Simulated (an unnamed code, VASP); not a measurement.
# InP: VASP beside the unnamed code, part 2 of 2

Wanted: the spread between two codes on one cell, functional and k mesh.  Other levels of theory on this material are compared in a session of their own. Valence electrons are named where the data sets of a main pair hold unlike numbers.

VASP 6.6.1 and the unnamed code.

So far. Step 2 (VASP: band structure, PBE, spin-orbit coupling): At this level the cell is under a pressure of 2.9 GPa, so at these settings it is away from equilibrium.

## 3. The unnamed code: band structure, PBE, spin-orbit coupling

Level of this step: the unnamed code beside VASP: Kohn-Sham DFT, plane waves, PBE, spin-orbit coupling (unnamed code).

The unnamed code runs on its fully relativistic PAW (standard-fr) files.

The same cell, functional, mesh and smearing now go to the unnamed code, which takes its cutoff from its data sets.

File input.yaml:

```yaml
crystal:
  lattice:
    - [0.0, 2.93435, 2.93435]
    - [2.93435, 0.0, 2.93435]
    - [2.93435, 2.93435, 0.0]
  atoms:
    - { symbol: In, position: [0.0, 0.0, 0.0] }
    - { symbol: P, position: [0.25, 0.25, 0.25] }
hamiltonian:
  xc: pbe
  pseudopotentials: { kind: paw_fr }
magnetization:
  noncollinear: true
  spin_orbit: true
kpoints:
  mp_grid: { grid: [6, 6, 6] }
  band_path:
    path:
      - [0.0, 0.0, 0.0]
      - [0.16667, 0.0, 0.16667]
      - [0.33333, 0.0, 0.33333]
      - [0.5, 0.0, 0.5]
      - [0.5, 0.08333, 0.58333]
      - [0.5, 0.18333, 0.68333]
      - [0.5, 0.25, 0.75]
      - [0.45, 0.3, 0.75]
      - [0.40833, 0.34167, 0.75]
      - [0.35, 0.35, 0.7]
      - [0.225, 0.225, 0.45]
      - [0.075, 0.075, 0.15]
      - [0.03333, 0.03333, 0.03333]
      - [0.23333, 0.23333, 0.23333]
      - [0.4, 0.4, 0.4]
      - [0.51667, 0.46667, 0.51667]
      - [0.55833, 0.38333, 0.55833]
      - [0.60833, 0.28333, 0.60833]
      - [0.60833, 0.25, 0.64167]
      - [0.55833, 0.25, 0.69167]
      - [0.51667, 0.25, 0.73333]
      - [0.5, 0.3, 0.7]
      - [0.5, 0.38333, 0.61667]
      - [0.5, 0.48333, 0.51667]
      - [0.475, 0.475, 0.55]
      - [0.425, 0.425, 0.65]
      - [0.38333, 0.38333, 0.73333]
      - [0.59167, 0.18333, 0.59167]
      - [0.55, 0.1, 0.55]
      - [0.5, 0.0, 0.5]
    npoints: 1
scf:
  occupations: { method: gaussian, width: 0.02 }
  n_extra_bands: 14
output:
  forces: true
  stress: true
  eigenvalues: true
```

Launch:

```
$ dft run input.yaml --threads 2 --pin off --max-ram 4608MiB --backend cpu --events-out ev --progress --plain --runs-dir out
```

Numbers of over 12 decimals in the logs are rounded to 6 here.

Output:

```text
scf.n_extra_bands = 14 over 18 filled bands (N_el = 18.0): the run solves 32 bands
Engine: dft, aarch64-unknown-linux-gnu
Pseudopotentials: kind: paw_fr
Pseudopotential: In, paw_fr, valence charge 13, recommended cutoff 420 eV (normal), In.paw#standard-fr
Pseudopotential: P, paw_fr, valence charge 5, recommended cutoff 420 eV (normal), P.paw#standard-fr
Functional definition: PBE
  parameter kappa = 0.804
  parameter beta = 0.066725
  exchange = pbe_x(kappa = kappa, mu = beta*pi^2/3)
  correlation = pbe_c(beta = beta)
non-collinear run that drives no moment, with spin-orbit: no starting moment large enough to seed its density (crystal.atoms[].spin), no starting occupations that ask for one, no magnetisation constraint and no magnetic field, so the semilocal B_xc is pinned to zero
Crystal: 2 atoms, lattice volume = 50.532 Å³
Basis set: ecut = 420 eV, 965 PW (Γ), exchange–correlation on 60×60×60 points (8 copies of the dense FFT grid, shifted against one another)
Bands: 32, of which v1, the nominal top of the filled ones, is band 18 counted from 1 (17 counted from 0)
Symmetry: 24 space group operations + 24 with time reversal
Magnetic group: BNS 216.75 (UNI 1577), of the structure as read, at distance tolerance 3.7e-5 Å
k-points: 16 of 216 (time reversal used)
Projection manifold: j_resolved (fully-relativistic pseudo-atomic orbitals)
Non-local potential: In, projectors of the file, l = 0: 2, l = 1: 4, l = 2: 4, l = 3: 4
Non-local potential: P, projectors of the file, l = 0: 2, l = 1: 4, l = 2: 4
PAW form: soft (Blöchl's): semilocal exchange-correlation on the pseudo side does not see the compensation charge
PAW one-centre angular grid: In, 590 points (default); XC on 64 Gauss nodes
PAW one-centre angular grid: P, 110 points (default); XC on 64 Gauss nodes
Initial density: superposition of atomic densities (chi_scale 0.1, normalization cell, long waves kept (reshape's long-wave potential 0.00 eV rms))
Initial wavefunctions: pseudopotential atomic-orbital guess
Functional: x = pbe(κ = 0.804, μ = 0.219515), c = pbe(β = 0.066725)
SCF iter   1: F=—  HF=-6356.126626 eV  |F-HF|=—  |Δ(HF+E_count)|=         —  Δρ=3.50e-2  dr2=8.79e-1  dr2_m=0.00e0 (ungated)  ethr=3.10e-3  |M|=0.00e0 ∫|m|=0.00e0 μB  |m|>n=0.0e0 m-floor=0.0e0 τ_xc=0.0e0  β_m=0.30  ⟨swp⟩=8.8  Hψ=3165  notcnv=0  defer=25
preconditioner: auto → none  [insulator: Δε(μ)=0.946 eV  Ē_g=16.715 eV  σ=0.020 eV  W_gap=1.00  n_scr=14 (ndim 8)  ℏωp=22.2 eV  f_vac=0.000  D(μ)=0.00/eV (n_scr^D=0)  ε∞_Penn≈2.8]
SCF iter   2: F=—  HF=-6355.923950 eV  |F-HF|=—  |Δ(HF+E_count)|=   2.03e-1  Δρ=2.10e-2  dr2=1.97e-1  dr2_m=0.00e0 (ungated)  ethr=3.10e-3  |M|=0.00e0 ∫|m|=0.00e0 μB  |m|>n=0.0e0 m-floor=0.0e0 τ_xc=0.0e0  β_m=0.42  ⟨swp⟩=2.4  Hψ=784  notcnv=0  defer=122
SCF iter   3: F=—  HF=-6355.899407 eV  |F-HF|=—  |Δ(HF+E_count)|=   2.45e-2  Δρ=7.77e-3  dr2=1.88e-2  dr2_m=0.00e0 (ungated)  ethr=1.09e-3  |M|=0.00e0 ∫|m|=0.00e0 μB  |m|>n=0.0e0 m-floor=0.0e0 τ_xc=0.0e0  β_m=0.57  ⟨swp⟩=2.4  Hψ=564  notcnv=0  defer=124
SCF iter   4: F=—  HF=-6355.900552 eV  |F-HF|=—  |Δ(HF+E_count)|=   1.14e-3  Δρ=7.28e-4  dr2=1.56e-4  dr2_m=0.00e0 (ungated)  ethr=1.04e-4  |M|=0.00e0 ∫|m|=0.00e0 μB  |m|>n=0.0e0 m-floor=0.0e0 τ_xc=0.0e0  β_m=0.57  ⟨swp⟩=3.0  Hψ=619  notcnv=0  defer=124
SCF iter   5: F=—  HF=-6355.900641 eV  |F-HF|=—  |Δ(HF+E_count)|=   8.86e-5  Δρ=2.16e-4  dr2=1.13e-5  dr2_m=0.00e0 (ungated)  ethr=8.65e-7  |M|=0.00e0 ∫|m|=0.00e0 μB  |m|>n=0.0e0 m-floor=0.0e0 τ_xc=0.0e0  β_m=0.74  ⟨swp⟩=3.1  Hψ=760  notcnv=0  defer=124
SCF iter   6: F=—  HF=-6355.900648 eV  |F-HF|=—  |Δ(HF+E_count)|=   7.80e-6  Δρ=1.61e-5  dr2=1.96e-7  dr2_m=0.00e0 (ungated)  ethr=6.28e-8  |M|=0.00e0 ∫|m|=0.00e0 μB  |m|>n=0.0e0 m-floor=0.0e0 τ_xc=0.0e0  β_m=0.81  ⟨swp⟩=2.0  Hψ=652  notcnv=0  defer=124
SCF iter   7: F=-6355.900649 eV  HF=-6355.900649 eV  |F-HF|=6.57e-9  |Δ(HF+E_count)|=   1.80e-7  Δρ=2.46e-6  dr2=2.87e-9  dr2_m=0.00e0 (ungated)  ethr=5.56e-10  |M|=0.00e0 ∫|m|=0.00e0 μB  |m|>n=0.0e0 m-floor=0.0e0 τ_xc=0.0e0  ⟨swp⟩=12.4  Hψ=3013  notcnv=0
SCF 1 converged in 7 iterations: F = -6355.900649 eV  dr2 = 2.87e-9
  greatest PAW one-centre occupation: 0.980 electrons in one spin orbital (limit 2), on the In atom at site 0 (counted from 0), in its partial waves of l = 2
NSCF: frozen V_eff on 30 k-points
SCF converged after 7 iterations
Magnetization: |M| = 0.0000 μB,  M = (+0.0000, +0.0000, +0.0000) μB
Absolute magnetization: 0.0000 μB (∫|m|)
  site 0: m = (+0.0000, +0.0000, +0.0000) μB, |m| = 0.0000 μB  (R = 1.05 Å)
  site 1: m = (+0.0000, +0.0000, +0.0000) μB, |m| = 0.0000 μB  (R = 1.05 Å)
Free energy (F): -6355.900649 eV
Harris-Foulkes:  -6355.900649 eV  (|F-HF|=6.57e-9)
Internal energy: -6355.900649 eV  (E = F + TS)
E sigma→0 (E₀):  -6355.900649 eV
Fermi energy:    7.313311 eV
--- Per-component energies (eV) ---
  E_band       = -52.714840
  E_kinetic    = 313.762336
  E_local      = -1400.430754  (includes V_loc(G=0)·N_el)
  E_nonlocal   = 401.528399
  E_hartree    = 552.436430
  E_xc         = -276.721011
  E_vxc        = -159.968144  (∫ρ·V_xc dr)
  E_paw        = -4727.369417  (= ΣΔE_a)
  E_vpaw       = -312.479872  (= ΣTr[D̂ρ^β])
  E_aug_tail   = 0.000030  (compensation charges beyond the density's cutoff)
  E_ewald      = -1219.106662
  E_smearing   = -0.000000  (= −TS)
  E_closure    = -0.000000  (closes the sum)
  Σ components = -6355.900649   (vs F -6355.900649, Δ=0.00e0)
--- Forces (eV/Å), atoms counted from 1 ---
  atom   1  In     0.00000000    -0.00000000    -0.00000000
  atom   2  P     -0.00000000     0.00000000     0.00000000
  max |Σ_I F_I| component: 3.70e-17 eV/Å
--- Stress (GPa, compression-positive) ---
        2.970024       0.000000       0.000000
        0.000000       2.970024       0.000000
       -0.000000       0.000000       2.970024
  P = ⅓ Tr σ = 2.9700 GPa (29.700 kbar)
--- Band table (eV; the first three rows and the last of 16) ---
  k-point 0: bands = [... 14 lower, 6.9812, 6.9812, 6.9812, 6.9812, 7.6450, 7.6450, 10.7255, 10.7255, ... 10 higher]
  k-point 1: bands = [... 14 lower, 6.6029, 6.6029, 6.6808, 6.6937, 8.7370, 8.7370, 11.2286, 11.2286, ... 10 higher]
  k-point 2: bands = [... 14 lower, 6.1218, 6.1218, 6.2220, 6.2332, 8.5964, 8.5964, 11.6993, 11.6993, ... 10 higher]
  k-point 15: bands = [... 14 lower, 4.0676, 4.1568, 4.2072, 4.2426, 10.1979, 10.2613, 10.5618, 10.5739, ... 10 higher]
```

Run time: 12 s. Hardware: 2 threads of Arm Neoverse N1, shared host; peak memory 0.42 GiB; 22 s of CPU time.

In the SCF lines HF is the Harris–Foulkes energy and dr2 the Hartree energy of the density residual, in eV; the loop may stop once dr2 is under the threshold and the program's other checks hold. Hψ counts applications of the Hamiltonian.

## 4. Differences

Known differences besides the potentials themselves: spin-orbit coupling enters by fully relativistic files in the unnamed code and inside the spheres in VASP; the cutoff is 420 eV in the unnamed code and 400 eV in VASP. Total energies have different zeros and are not compared.

Both answers:

| quantity | unnamed code | VASP | difference |
| --- | --- | --- | --- |
| pressure (GPa) | 2.97 | 2.93 | +0.04 |
| gap over the path points (eV) | 0.664 | 0.659 | +0.004 |

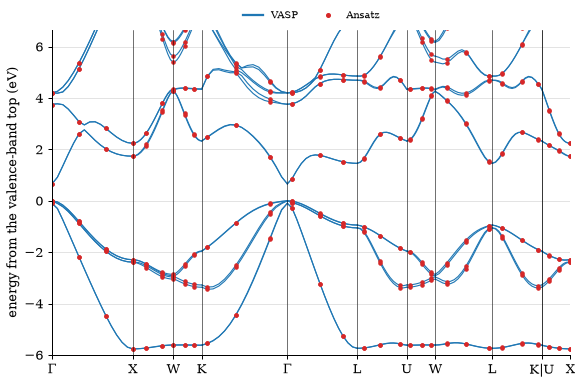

Bands from VASP (lines) and levels from the unnamed code (dots). Dots without a line are higher empty bands that the VASP plot leaves out.

Levels at points of the path, from each program's valence-band top (eV; 6 filled, then empty):

| k (reciprocal lattice) | unnamed code | VASP |
| --- | --- | --- |
| 0.000 0.000 0.000 | -0.10 -0.10 0.00 0.00 0.00 0.00 0.66 0.66 3.74 3.74 4.20 4.20 | -0.10 -0.10 0.00 0.00 0.00 0.00 0.66 0.66 3.76 3.76 4.20 4.20 |
| 0.167 0.000 0.167 | -2.18 -2.18 -0.88 -0.88 -0.81 -0.81 2.61 2.61 3.08 3.08 5.13 5.13 | -2.18 -2.18 -0.88 -0.88 -0.80 -0.80 2.61 2.61 3.08 3.08 5.14 5.14 |
| 0.333 0.000 0.333 | -4.47 -4.47 -1.97 -1.97 -1.88 -1.88 2.02 2.02 2.82 2.82 7.41 7.41 | -4.47 -4.47 -1.97 -1.97 -1.88 -1.88 2.02 2.02 2.82 2.82 7.43 7.43 |
| 0.500 0.000 0.500 | -5.76 -5.76 -2.39 -2.39 -2.29 -2.29 1.74 1.74 2.24 2.24 9.15 9.15 | -5.76 -5.76 -2.39 -2.39 -2.29 -2.29 1.74 1.74 2.24 2.24 9.16 9.16 |
| 0.500 0.083 0.583 | -5.73 -5.72 -2.60 -2.53 -2.47 -2.46 2.15 2.20 2.63 2.64 8.27 8.31 | -5.73 -5.73 -2.60 -2.52 -2.47 -2.46 2.15 2.20 2.63 2.63 8.29 8.32 |
| 0.500 0.183 0.683 | -5.64 -5.63 -2.96 -2.87 -2.82 -2.78 3.47 3.53 3.79 3.80 6.32 6.49 | -5.65 -5.64 -2.96 -2.87 -2.82 -2.78 3.47 3.53 3.79 3.80 6.33 6.49 |
| 0.500 0.250 0.750 | -5.62 -5.61 -3.05 -2.97 -2.92 -2.86 4.26 4.26 4.32 4.35 5.39 5.63 | -5.62 -5.61 -3.05 -2.97 -2.92 -2.86 4.26 4.26 4.32 4.35 5.40 5.63 |
| 0.450 0.300 0.750 | -5.62 -5.60 -3.23 -3.14 -2.56 -2.48 3.35 3.40 4.38 4.39 6.01 6.17 | -5.62 -5.61 -3.23 -3.14 -2.56 -2.48 3.35 3.40 4.38 4.39 6.02 6.18 |
| 0.408 0.342 0.750 | -5.62 -5.61 -3.34 -3.25 -2.13 -2.08 2.56 2.59 4.35 4.37 6.87 6.98 | -5.62 -5.61 -3.34 -3.25 -2.12 -2.08 2.55 2.59 4.35 4.37 6.88 6.99 |
| 0.350 0.350 0.700 | -5.55 -5.54 -3.45 -3.36 -1.81 -1.80 2.47 2.49 4.85 4.85 6.99 7.01 | -5.56 -5.54 -3.45 -3.36 -1.81 -1.80 2.47 2.48 4.85 4.85 7.00 7.02 |

Among the levels compared at these points, filled levels agree within 5 meV and empty ones within 17 meV. The unnamed code's pressure holds a Pulay correction of 0.04 GPa; VASP's holds none.

## 5. Summary of results

```yaml
largest_difference_of_a_filled_level_at_the_path_points_band_structure_pbe_spin_orbit_coupling: 5.1 meV
```

**Reading.** The largest difference of a filled level at the path points is 5.1 meV (band structure, PBE, spin-orbit coupling), within the 80 meV picked in this series as the mark of a large difference. 4 further runs of this series are not shown here. Such differences can come from data sets, numerical settings and the points named under the comparisons, not from the functional's error against experiment.

[Lines on the potential files, build, host, timing and source positions are cut from VASP's logs without a mark.]

[Logs are printed without paths, hosts, clocks, repeated set-up lines and the standing remarks that a program may print on its own settings, such as how far it seeks lower states.]

[Hosts, paths, dates, database ids (printed as entryN), source tags and the programs' standing remarks are cut or masked in the printed files.]
